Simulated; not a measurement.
# Charge states of Be_K in KCl

Be on a K site (Be_K) in KCl (Fm3̄m), in a supercell of 54 atoms, by PBEsol. Formation energies are given with chemical potentials of the pure elements. For K that is the K-rich limit. Other conditions shift all charge states alike, by an amount that depends on the compounds of Be too. The solid line is the lowest formation energy, dotted lines continue each charge state, and the slope is the charge.

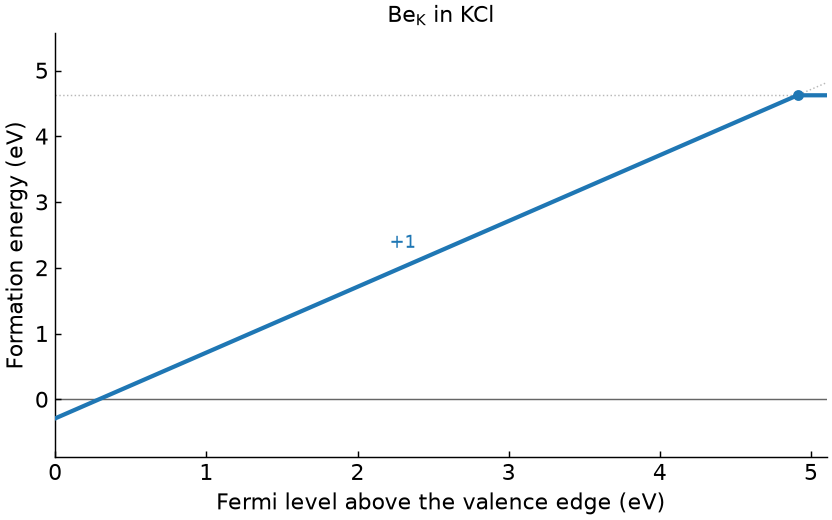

**Which charge state is the lowest with the Fermi level 1.0 eV above the valence edge, and what does the defect cost there?** +1, at 0.71 eV.

**Where is the level ε(+1/0)?** 4.91 eV above the valence edge, which is 0.19 eV below the conduction edge.

**Does it act as a donor or an acceptor when the Fermi level is in the middle of the gap?** As a donor: it is positively charged.

Levels within about 0.2 eV of a band edge can't be told from shallow ones in a cell of 54 atoms. Where a line runs below zero the crystal would take up the defect until the Fermi level has moved. Charge states from +1 to 0 were run. Charged states carry corrections for the periodic images and the potential's zero, of up to 0.19 eV. The gap of 5.10 eV is that of PBEsol, which is as a rule too small; with a hybrid functional levels can move by an eV or more too. Be is taken from the pure element. If one of its compounds is more stable under these conditions, the defect costs more, by the same amount in every charge state.

Values given without a source come from calculations.

Measured cost of this study's runs, whether or not they are used above, all on 4 threads of Arm Neoverse V1, shared host:

| run | level | formula | atoms | charge | k-mesh | cutoff | wall time |
| --- | --- | --- | --- | --- | --- | --- | --- |
| SCF | PBEsol | KCl | 2 | 0 | 8×8×8 | 420 eV | 0.43 s |
| SCF | PBEsol | KCl | 54 | 0 | 1×1×1 | 420 eV | 6.3 s |
| relaxation of atoms | PBEsol, spin-polarised | K26BeCl27 | 54 | 0 | 1×1×1 | 420 eV | 7.6 min |
| relaxation of atoms | PBEsol | K26BeCl27 | 54 | +1 | 1×1×1 | 420 eV | 3.2 min |
| SCF and bands | PBEsol | KCl | 2 | 0 | 3×3×3 | 420 eV | 0.75 s |
| SCF and fields at the nuclei, from a saved state | PBEsol, spin-polarised | K26BeCl27 | 54 | 0 | 2×2×2 | 420 eV | 5.4 min |
| SCF, from a saved state | PBEsol | K26BeCl27 | 54 | +1 | 2×2×2 | 420 eV | 2.2 min |
| SCF, from a saved state | PBEsol, spin-polarised | K26BeCl27 | 54 | 0 | 2×2×2 | 420 eV | 4.8 min |
| SCF and bands | PBEsol | KCl | 2 | 0 | 6×6×6 | 420 eV | 0.93 s |
| place-levels (post-processing) | PBEsol | K26BeCl27 | 54 | 0 | – | – | 0.22 s |

Each time is that of one step. Some steps read the files of earlier runs, which need not all be listed here.
